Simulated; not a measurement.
# C₃H₄F₂O₃Ti: a spread of methods and bases

How do the results and run time of C₃H₄F₂O₃Ti respond when the settings are drawn wide?

Program: an electronic-structure code, Gaussian basis. Level of theory: the settings change from run to run. These are calculated values, not measurements.

## (1) The molecule

The geometry comes from an earlier relaxation with PBE0-D4 in a triple-zeta def2 set; it is a stationary point, not always the lowest conformer.

SMILES `[OH][Ti-]1([F])([F])[O]C=CC=[O+]1`, 13 atoms, charge 0, spin multiplicity 1.

Atoms are counted from 1 here; the program's logs count them from 0.

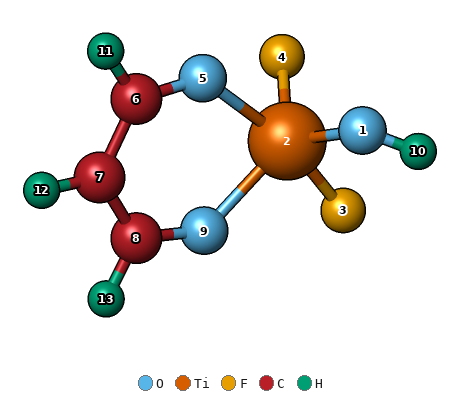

The structure; oxygen blue, titanium orange, fluorine amber, carbon red, hydrogen teal; atoms are numbered from 1 in the order of the file.

## (2) BLYP/cc-pVDZ

Options: high accuracy.

File in.yaml:

```yaml
crystal:
  periodic: [false, false, false]
  atoms:
    - {symbol: O, position_ang: [1.079364, 2.069875, -0.987589]}
    - {symbol: Ti, position_ang: [1.379088, 0.359036, -0.569972]}
    - {symbol: F, position_ang: [2.915281, 0.568381, 0.287171]}
    - {symbol: F, position_ang: [1.981867, -0.640106, -1.889376]}
    - {symbol: O, position_ang: [-0.507091, -0.109015, -1.214923]}
    - {symbol: C, position_ang: [-1.543061, -0.503950, -0.633218]}
    - {symbol: C, position_ang: [-1.623383, -0.805753, 0.727734]}
    - {symbol: C, position_ang: [-0.505342, -0.682356, 1.524339]}
    - {symbol: O, position_ang: [0.641229, -0.285796, 1.142260]}
    - {symbol: H, position_ang: [1.749199, 2.749229, -0.868574]}
    - {symbol: H, position_ang: [-2.438088, -0.622792, -1.255530]}
    - {symbol: H, position_ang: [-2.554008, -1.151503, 1.153201]}
    - {symbol: H, position_ang: [-0.575035, -0.945252, 2.584467]}
basis:
  gaussian: {orbitals: cc-pVDZ}
hamiltonian: {xc: {name: BLYP}}
accuracy: high
output: {forces: true}
```

Run with:

```
dft run in.yaml --threads 4 --pin off --events-out ev --progress --plain --max-ram 66560MiB --backend cpu
```

The log of the run:

```text
Functional definition: BLYP
  name "BLYP"
  cite "Becke, Phys. Rev. A 38, 3098 (1988) doi:10.1103/PhysRevA.38.3098"
  cite "Lee, Yang & Parr, Phys. Rev. B 37, 785 (1988) doi:10.1103/PhysRevB.37.785"
  parameter beta = 0.0042
  parameter a = 0.04918
  parameter b = 0.132
  parameter c = 0.2533
  parameter d = 0.349
  exchange = b88_x(beta = beta)
  correlation = lyp_c(a = a, b = b, c = c, d = d)
4168 factors; integrals over basis functions are off by at most 1.2e-8 eV
mean field evaluation 1: about -37856.4240 eV, gradient 9.7e1 eV
mean field evaluation 2: about -37420.7021 eV, gradient 4.6e2 eV
mean field evaluation 4: about -37864.2483 eV, gradient 7.0e1 eV
mean field evaluation 8: about -37873.3905 eV, gradient 9.3e-1 eV
mean field evaluation 16: about -37873.3886 eV, gradient 1.2e-2 eV
mean field evaluation 32: about -37873.3886 eV, gradient 6.4e-8 eV
mean field -37873.38856422 eV, -1391.8213582303 hartree, gradient 1.4e-8 eV, S^2 0.000000; 0 other end points of the search recorded, 0 dependent functions left out
the calculation of the forces begins
reference -37873.38863092 eV, -1391.8213606815 hartree; 43, 43 occupied and 132, 132 virtual orbitals, 4168 factors
Total energy: -37873.38863092 eV, -1391.8213606815 hartree
Atom 0 at     1.079364     2.069875    -0.987589 Å, force    -0.752526     0.100456    -0.267612 eV/Å
Atom 1 at     1.379088     0.359036    -0.569972 Å, force    -0.128702    -0.018555     0.002523 eV/Å
Atom 2 at     2.915281     0.568381     0.287171 Å, force     0.698638     0.073876     0.392769 eV/Å
Atom 3 at     1.981867    -0.640106    -1.889376 Å, force     0.297307    -0.492548    -0.614123 eV/Å
Atom 4 at    -0.507091    -0.109015    -1.214923 Å, force     1.083433     0.464503    -0.979046 eV/Å
Atom 5 at    -1.543061    -0.503950    -0.633218 Å, force    -1.079023    -0.328291     0.185493 eV/Å
Atom 6 at    -1.623383    -0.805753     0.727734 Å, force    -0.408103    -0.105916     0.061076 eV/Å
Atom 7 at    -0.505342    -0.682356     1.524339 Å, force    -0.604844    -0.309269     0.660764 eV/Å
Atom 8 at     0.641229    -0.285796     1.142260 Å, force     1.281585     0.329066    -0.001814 eV/Å
Atom 9 at     1.749199     2.749229    -0.868574 Å, force     0.625837     0.677526     0.095021 eV/Å
Atom 10 at    -2.438088    -0.622792    -1.255530 Å, force    -0.491261    -0.064551    -0.331398 eV/Å
Atom 11 at    -2.554008    -1.151503     1.153201 Å, force    -0.493826    -0.183706     0.221051 eV/Å
Atom 12 at    -0.575035    -0.945252     2.584467 Å, force    -0.028515    -0.142592     0.575296 eV/Å
Dipole moment:    -0.771374     0.006569     0.405788 e Å
```

It took 16 s on 4 threads of AMD EPYC 7R13, shared host; peak memory 1 GiB.

Largest force 1.532 eV/Å, dipole 4.19 D.

## (3) r2SCAN0/def2-SVPD

Set apart from the defaults: atoms shaken by 0.03 Å, density fitting with def2-universal-jkfit.

File in.yaml:

```yaml
crystal:
  periodic: [false, false, false]
  atoms:
    - {symbol: O, position_ang: [1.113760, 2.069140, -0.986230]}
    - {symbol: Ti, position_ang: [1.361648, 0.348059, -0.565089]}
    - {symbol: F, position_ang: [2.918591, 0.571616, 0.267877]}
    - {symbol: F, position_ang: [1.960911, -0.635423, -1.909023]}
    - {symbol: O, position_ang: [-0.461612, -0.110720, -1.234525]}
    - {symbol: C, position_ang: [-1.534564, -0.476468, -0.599871]}
    - {symbol: C, position_ang: [-1.633664, -0.807689, 0.735660]}
    - {symbol: C, position_ang: [-0.488418, -0.713386, 1.537164]}
    - {symbol: O, position_ang: [0.610861, -0.328806, 1.099727]}
    - {symbol: H, position_ang: [1.734670, 2.764015, -0.886916]}
    - {symbol: H, position_ang: [-2.417822, -0.628362, -1.215007]}
    - {symbol: H, position_ang: [-2.546821, -1.146234, 1.086579]}
    - {symbol: H, position_ang: [-0.572967, -0.961581, 2.583529]}
basis:
  gaussian: {orbitals: def2-SVPD, fitting: {mean_field: def2-universal-jkfit}}
hamiltonian: {xc: {name: r2SCAN0}}
output: {forces: true}
```

Launched as before.

The log of the run:

```text
Functional definition: r2SCAN0
  name "r2SCAN0"
  cite "Bursch, Neugebauer, Ehlert & Grimme, J. Chem. Phys. 156, 134105 (2022) doi:10.1063/5.0086040"
  cite "Furness, Kaplan, Ning, Perdew & Sun, J. Phys. Chem. Lett. 11, 8208 (2020) doi:10.1021/acs.jpclett.0c02405"
  cite "Furness, Kaplan, Ning, Perdew & Sun, J. Phys. Chem. Lett. 11, 9248 (2020) doi:10.1021/acs.jpclett.0c03077"
  parent r2scan
  parameter a = 0.25
  parameter k0 = 0.174
  parameter k1 = 0.065
  parameter a1 = 4.9479
  exchange = (1 - a)*r2scan_x(k0 = k0, k1 = k1, a1 = a1) + a*exact_x
  correlation = r2scan_c
946 factors; integrals over basis functions are off by at most 2.1e-1 eV
mean field evaluation 1: about -37832.3403 eV, gradient 9.6e1 eV
mean field evaluation 2: about -37524.8206 eV, gradient 4.4e2 eV
mean field evaluation 4: about -37847.1286 eV, gradient 3.1e1 eV
mean field evaluation 8: about -37849.0138 eV, gradient 2.9e-1 eV
mean field evaluation 16: about -37849.0192 eV, gradient 3.6e-4 eV
mean field -37849.01919970 eV, -1390.9258006022 hartree, gradient 1.4e-5 eV, S^2 0.000000; 0 other end points of the search recorded, 0 dependent functions left out
the calculation of the forces begins
reference -37849.01921641 eV, -1390.9258012165 hartree; 43, 43 occupied and 198, 198 virtual orbitals, 946 factors
Total energy: -37849.01921641 eV, -1390.9258012165 hartree
Atom 0 at     1.113760     2.069140    -0.986230 Å, force    -0.917204    -1.222723    -0.014741 eV/Å
Atom 1 at     1.361648     0.348059    -0.565089 Å, force     0.600741     0.418908    -0.898049 eV/Å
Atom 2 at     2.918591     0.571616     0.267877 Å, force    -0.190735    -0.132862     0.039979 eV/Å
Atom 3 at     1.960911    -0.635423    -1.909023 Å, force     0.001037     0.180393     0.315406 eV/Å
Atom 4 at    -0.461612    -0.110720    -1.234525 Å, force    -2.202593    -0.515071     1.524377 eV/Å
Atom 5 at    -1.534564    -0.476468    -0.599871 Å, force     1.940732     0.132645    -1.708265 eV/Å
Atom 6 at    -1.633664    -0.807689     0.735660 Å, force     2.242939     0.768021    -0.229096 eV/Å
Atom 7 at    -0.488418    -0.713386     1.537164 Å, force    -1.716370    -0.060852    -0.801921 eV/Å
Atom 8 at     0.610861    -0.328806     1.099727 Å, force     1.177061     0.271213     0.298988 eV/Å
Atom 9 at     1.734670     2.764015    -0.886916 Å, force     0.848891     0.826481     0.150215 eV/Å
Atom 10 at    -2.417822    -0.628362    -1.215007 Å, force    -0.253893     0.199290    -0.306505 eV/Å
Atom 11 at    -2.546821    -1.146234     1.086579 Å, force    -1.735059    -0.632001     0.941580 eV/Å
Atom 12 at    -0.572967    -0.961581     2.583529 Å, force     0.204455    -0.233440     0.688033 eV/Å
Dipole moment:    -0.951536    -0.065405     0.590837 e Å
```

Wall time 9 s (4 threads of AMD EPYC 7R13, shared host).

Largest force 2.728 eV/Å, dipole 5.39 D.

## (4) B2GP-PLYP/def2-mTZVP

File in.yaml:

```yaml
crystal:
  periodic: [false, false, false]
  atoms:
    - {symbol: O, position_ang: [1.079364, 2.069875, -0.987589]}
    - {symbol: Ti, position_ang: [1.379088, 0.359036, -0.569972]}
    - {symbol: F, position_ang: [2.915281, 0.568381, 0.287171]}
    - {symbol: F, position_ang: [1.981867, -0.640106, -1.889376]}
    - {symbol: O, position_ang: [-0.507091, -0.109015, -1.214923]}
    - {symbol: C, position_ang: [-1.543061, -0.503950, -0.633218]}
    - {symbol: C, position_ang: [-1.623383, -0.805753, 0.727734]}
    - {symbol: C, position_ang: [-0.505342, -0.682356, 1.524339]}
    - {symbol: O, position_ang: [0.641229, -0.285796, 1.142260]}
    - {symbol: H, position_ang: [1.749199, 2.749229, -0.868574]}
    - {symbol: H, position_ang: [-2.438088, -0.622792, -1.255530]}
    - {symbol: H, position_ang: [-2.554008, -1.151503, 1.153201]}
    - {symbol: H, position_ang: [-0.575035, -0.945252, 2.584467]}
basis:
  gaussian: {orbitals: def2-mTZVP}
hamiltonian: {xc: {name: B2GP-PLYP}}
```

The command is unchanged.

The log of the run:

```text
Functional definition: B2GP-PLYP
  name "B2GP-PLYP"
  cite "Karton, Tarnopolsky, Lamère, Schatz & Martin, J. Phys. Chem. A 112, 12868 (2008) doi:10.1021/jp801805p"
  cite "Becke, Phys. Rev. A 38, 3098 (1988) doi:10.1103/PhysRevA.38.3098"
  cite "Lee, Yang & Parr, Phys. Rev. B 37, 785 (1988) doi:10.1103/PhysRevB.37.785"
  parameter a = 0.65
  parameter c = 0.36
  exchange = (1 - a)*b88_x + a*exact_x
  correlation = (1 - c)*lyp_c + c*(mp2_os + mp2_ss)
1934 factors; integrals over basis functions are off by at most 1.1e-3 eV
mean field evaluation 1: about -37821.9524 eV, gradient 9.2e1 eV
mean field evaluation 2: about -37822.0450 eV, gradient 9.2e1 eV
mean field evaluation 4: about -37834.9034 eV, gradient 2.7e1 eV
mean field evaluation 8: about -37836.1052 eV, gradient 4.8e-1 eV
mean field evaluation 16: about -37836.1138 eV, gradient 1.5e-3 eV
mean field -37836.11375526 eV, -1390.4515342668 hartree, gradient 9.2e-6 eV, S^2 0.000000; 0 other end points of the search recorded, 0 dependent functions left out
13 core orbitals not correlated: weight in the atoms' cores, before any rotation towards them, 1.000 or more for the frozen orbitals, at most 0.000 for the correlated occupied ones
reference -37836.11389090 eV, -1390.4515392515 hartree; 30, 30 occupied and 169, 169 virtual orbitals, 1934 factors
second order -55.38341264 eV of doubles, -0.00000000 eV of singles
Total energy: -37856.05191945 eV, -1391.1842482863 hartree
```

Wall time 8.5 s (4 threads of AMD EPYC 7R13, shared host).

## (5) B2PLYP/def2-mTZVPP

This run has charge +1, multiplicity 2, atoms shaken by 0.08 Å.

File in.yaml:

```yaml
crystal:
  periodic: [false, false, false]
  atoms:
    - {symbol: O, position_ang: [1.179824, 2.037265, -0.989454]}
    - {symbol: Ti, position_ang: [1.333653, 0.385786, -0.600645]}
    - {symbol: F, position_ang: [2.997635, 0.562233, 0.325174]}
    - {symbol: F, position_ang: [1.966248, -0.686920, -2.240960]}
    - {symbol: O, position_ang: [-0.491347, -0.175305, -1.327191]}
    - {symbol: C, position_ang: [-1.632477, -0.419187, -0.595644]}
    - {symbol: C, position_ang: [-1.652771, -0.687958, 0.598635]}
    - {symbol: C, position_ang: [-0.552859, -0.618559, 1.514949]}
    - {symbol: O, position_ang: [0.647800, -0.351903, 1.086888]}
    - {symbol: H, position_ang: [1.778119, 2.694366, -0.906240]}
    - {symbol: H, position_ang: [-2.510376, -0.556648, -1.359661]}
    - {symbol: H, position_ang: [-2.598766, -1.157890, 1.014521]}
    - {symbol: H, position_ang: [-0.608732, -0.949499, 2.425857]}
basis:
  gaussian: {orbitals: def2-mTZVPP}
total_charge: 1
magnetization: {spin_polarized: true, initial_magnetization: 1}
hamiltonian: {xc: {name: B2PLYP}}
```

The command is unchanged.

The log of the run:

```text
Functional definition: B2PLYP
  name "B2PLYP"
  cite "Grimme, J. Chem. Phys. 124, 034108 (2006) doi:10.1063/1.2148954"
  cite "Becke, Phys. Rev. A 38, 3098 (1988) doi:10.1103/PhysRevA.38.3098"
  cite "Lee, Yang & Parr, Phys. Rev. B 37, 785 (1988) doi:10.1103/PhysRevB.37.785"
  parameter a = 0.53
  parameter c = 0.27
  exchange = (1 - a)*b88_x + a*exact_x
  correlation = (1 - c)*lyp_c + c*(mp2_os + mp2_ss)
2119 factors; integrals over basis functions are off by at most 1.1e-3 eV
mean field evaluation 1: about -37810.1890 eV, gradient 8.2e1 eV
mean field evaluation 2: about -37810.2431 eV, gradient 8.2e1 eV
mean field evaluation 4: about -37820.7754 eV, gradient 6.0e1 eV
mean field evaluation 8: about -37832.8037 eV, gradient 1.8e0 eV
mean field evaluation 16: about -37832.9018 eV, gradient 1.3e-1 eV
mean field evaluation 32: about -37832.9061 eV, gradient 1.7e-3 eV
mean field evaluation 64: about -37776.9084 eV, gradient 7.7e1 eV
mean field -37832.90605387 eV, -1390.3336534148 hartree, gradient 9.4e-6 eV, S^2 0.832470; 2 other end points of the search recorded, 0 dependent functions left out
13 core orbitals not correlated: weight in the atoms' cores, before any rotation towards them, 1.000 or more for the frozen orbitals, at most 0.000 for the correlated occupied ones
reference -37832.90621458 eV, -1390.3336593211 hartree; 30, 29 occupied and 187, 188 virtual orbitals, 2119 factors
second order -61.17813444 eV of doubles, -0.00000000 eV of singles
Total energy: -37849.42431088 eV, -1390.9406881637 hartree
```

It took 30 s on 4 threads of AMD EPYC 7R13, shared host; peak memory 1.4 GiB.

⟨S²⟩ 0.832.

## (6) BCCD(T)/cc-pVTZ

This run has a grid of angular degree 11.

File in.yaml:

```yaml
crystal:
  periodic: [false, false, false]
  atoms:
    - {symbol: O, position_ang: [1.079364, 2.069875, -0.987589]}
    - {symbol: Ti, position_ang: [1.379088, 0.359036, -0.569972]}
    - {symbol: F, position_ang: [2.915281, 0.568381, 0.287171]}
    - {symbol: F, position_ang: [1.981867, -0.640106, -1.889376]}
    - {symbol: O, position_ang: [-0.507091, -0.109015, -1.214923]}
    - {symbol: C, position_ang: [-1.543061, -0.503950, -0.633218]}
    - {symbol: C, position_ang: [-1.623383, -0.805753, 0.727734]}
    - {symbol: C, position_ang: [-0.505342, -0.682356, 1.524339]}
    - {symbol: O, position_ang: [0.641229, -0.285796, 1.142260]}
    - {symbol: H, position_ang: [1.749199, 2.749229, -0.868574]}
    - {symbol: H, position_ang: [-2.438088, -0.622792, -1.255530]}
    - {symbol: H, position_ang: [-2.554008, -1.151503, 1.153201]}
    - {symbol: H, position_ang: [-0.575035, -0.945252, 2.584467]}
basis:
  gaussian: {orbitals: cc-pVTZ, final_grid: {core_spheres: 5, valence_spheres: 4, degree: 11}}
hamiltonian: {xc: {name: HF}}
correlation: {method: bccd_t}
```

Run with:

```
dft run in.yaml --threads 4 --pin off --events-out ev --progress --plain --max-ram 66560MiB --backend cuda --devices 0, --max-vram 37GiB
```

The log of the run:

```text
Functional definition: HF
  name "HF"
  cite "Fock, Z. Phys. 61, 126 (1930) doi:10.1007/BF01340294"
  parent pbe
  exchange = exact_x
  correlation = 0
2326 factors; integrals over basis functions are off by at most 1.0e-3 eV
mean field evaluation 1: about -37765.7082 eV, gradient 7.9e1 eV
mean field evaluation 2: about -37765.9733 eV, gradient 8.0e1 eV
mean field evaluation 4: about -37776.7336 eV, gradient 8.6e0 eV
mean field evaluation 8: about -37776.9138 eV, gradient 9.1e-1 eV
mean field evaluation 16: about -37776.9167 eV, gradient 1.5e-6 eV
mean field -37776.91674188 eV, -1388.2760841504 hartree, gradient 1.5e-6 eV, S^2 0.000000; 0 other end points of the search recorded, 0 dependent functions left out
13 core orbitals not correlated: weight in the atoms' cores, before any rotation towards them, 1.000 or more for the frozen orbitals, at most 0.000 for the correlated occupied ones
reference -37776.91674188 eV, -1388.2760841504 hartree; 30, 30 occupied and 321, 321 virtual orbitals, 2326 factors
second order -57.43463228 eV of doubles, -0.00000000 eV of singles
cycle   1  -54.70370654 eV  change     2.7e0 eV  update   2.8e-1
cycle   2  -56.80896917 eV  change    -2.1e0 eV  update   2.1e-1
cycle   3  -57.34613937 eV  change   -5.4e-1 eV  update   6.7e-2
cycle   4  -57.35970527 eV  change   -1.4e-2 eV  update   3.2e-2
cycle   5  -57.26948110 eV  change    9.0e-2 eV  update   8.5e-3
cycle   6  -57.24978305 eV  change    2.0e-2 eV  update   4.1e-3
cycle   7  -57.25211423 eV  change   -2.3e-3 eV  update   1.8e-3
cycle   8  -57.25286786 eV  change   -7.5e-4 eV  update   7.6e-4
cycle   9  -57.25261397 eV  change    2.5e-4 eV  update   4.3e-4
cycle  10  -57.25309241 eV  change   -4.8e-4 eV  update   1.7e-4
cycle  11  -57.25313891 eV  change   -4.6e-5 eV  update   9.1e-5
cycle  12  -57.25294151 eV  change    2.0e-4 eV  update   5.1e-5
cycle  13  -57.25293634 eV  change    5.2e-6 eV  update   2.5e-5
cycle  14  -57.25291371 eV  change    2.3e-5 eV  update   1.3e-5
perturbative correction -3.14579838 eV, -0.1156059581 hartree
Total energy: -37837.31545398 eV, -1390.4956958801 hartree
```

It took 39 s on 1 × H100 (card shared with other runs) with 4 threads of AMD EPYC 7R13, shared host.

## (7) wB97M-V/cc-pVDZ

Edit in.yaml of step 6 so:

```diff
@@ -17,4 +17,4 @@
 basis:
-  gaussian: {orbitals: cc-pVTZ, final_grid: {core_spheres: 5, valence_spheres: 4, degree: 11}}
-hamiltonian: {xc: {name: HF}}
-correlation: {method: bccd_t}
+  gaussian: {orbitals: cc-pVDZ}
+hamiltonian: {xc: {name: wB97M-V}}
+output: {forces: true}
```

Run with:

```
dft run in.yaml --threads 4 --pin off --events-out ev --progress --plain --max-ram 66560MiB --backend cpu
```

The log of the run:

```text
Functional definition: wB97M-V
  name "wB97M-V"
  cite "Mardirossian & Head-Gordon, J. Chem. Phys. 144, 214110 (2016) doi:10.1063/1.4952647"
  cite "Becke, J. Chem. Phys. 107, 8554 (1997) doi:10.1063/1.475007"
  cite "Vydrov & Van Voorhis, J. Chem. Phys. 133, 244103 (2010) doi:10.1063/1.3521275"
  # Of w^i u^j: cxij and so on, Table III.
  parameter omega = 0.3/bohr
  parameter cx = 0.15
  parameter cx01 = 1.007
  parameter cx10 = 0.259
  parameter css00 = 0.443
  parameter css04 = -1.437
  parameter css10 = -4.535
  parameter css20 = -3.390
  parameter css43 = 4.278
  parameter cos00 = 1.000
  parameter cos10 = 1.358
  parameter cos20 = 2.924
  parameter cos21 = -8.812
  parameter cos60 = -1.390
  parameter cos61 = 9.142
  parameter b = 6.0
  parameter c = 0.01
  gx(w, u) = 1 - cx + cx01*u + cx10*w
  gss(w, u) = css00 + css04*u^4 + css10*w + css20*w^2 + css43*w^4*u^3
  gos(w, u) = cos00 + cos10*w + (cos20 + cos21*u)*w^2 + (cos60 + cos61*u)*w^6
  exchange = spin_sum(e_x_unif_sr(omega)*gx(b97_w, b97_u_x)) + cx*exact_x_sr(omega) + exact_x_lr(omega)
  correlation = spin_sum(e_c_pw_mod_same_spin*gss(b97_w, b97_u_same))
      + integral(e_c_pw_mod_opposite_spin*gos(b97_w_opposite, b97_u_opposite)) + vv10(b, c)
1665 factors; integrals over basis functions are off by at most 1.2e-3 eV
429 factors; integrals over basis functions are off by at most 1.7e-5 eV
mean field evaluation 1: about -37855.1879 eV, gradient 8.3e1 eV
mean field evaluation 2: about -37796.3206 eV, gradient 2.3e2 eV
mean field evaluation 4: about -37868.3099 eV, gradient 1.2e1 eV
mean field evaluation 8: about -37868.7130 eV, gradient 7.1e-1 eV
mean field evaluation 16: about -37868.7148 eV, gradient 1.4e-3 eV
mean field -37868.71476796 eV, -1391.6495993859 hartree, gradient 3.3e-5 eV, S^2 0.000000; 0 other end points of the search recorded, 0 dependent functions left out
the calculation of the forces begins
reference -37868.71486219 eV, -1391.6496028487 hartree; 43, 43 occupied and 132, 132 virtual orbitals, 1665 factors
Total energy: -37868.71486219 eV, -1391.6496028487 hartree
Atom 0 at     1.079364     2.069875    -0.987589 Å, force    -0.226046    -0.564790     0.026544 eV/Å
Atom 1 at     1.379088     0.359036    -0.569972 Å, force     0.119738     0.295871    -0.056406 eV/Å
Atom 2 at     2.915281     0.568381     0.287171 Å, force    -0.079117    -0.012648    -0.056241 eV/Å
Atom 3 at     1.981867    -0.640106    -1.889376 Å, force    -0.020574     0.038636     0.064109 eV/Å
Atom 4 at    -0.507091    -0.109015    -1.214923 Å, force     0.519514     0.205251    -0.333325 eV/Å
Atom 5 at    -1.543061    -0.503950    -0.633218 Å, force    -0.314650    -0.101743     0.077882 eV/Å
Atom 6 at    -1.623383    -0.805753     0.727734 Å, force    -0.134622    -0.049070     0.124901 eV/Å
Atom 7 at    -0.505342    -0.682356     1.524339 Å, force    -0.379719    -0.134376     0.153492 eV/Å
Atom 8 at     0.641229    -0.285796     1.142260 Å, force     0.672496     0.231875    -0.252075 eV/Å
Atom 9 at     1.749199     2.749229    -0.868574 Å, force     0.265607     0.253869     0.053596 eV/Å
Atom 10 at    -2.438088    -0.622792    -1.255530 Å, force    -0.190199    -0.019407    -0.157289 eV/Å
Atom 11 at    -2.554008    -1.151503     1.153201 Å, force    -0.237445    -0.089341     0.109258 eV/Å
Atom 12 at    -0.575035    -0.945252     2.584467 Å, force     0.005016    -0.054128     0.245554 eV/Å
Dipole moment:    -0.824362     0.001339     0.422146 e Å
```

Wall time 15 s (4 threads of AMD EPYC 7R13, shared host).

Largest force 0.755 eV/Å, dipole 4.45 D.

(Part 1 of 2 ends here.)
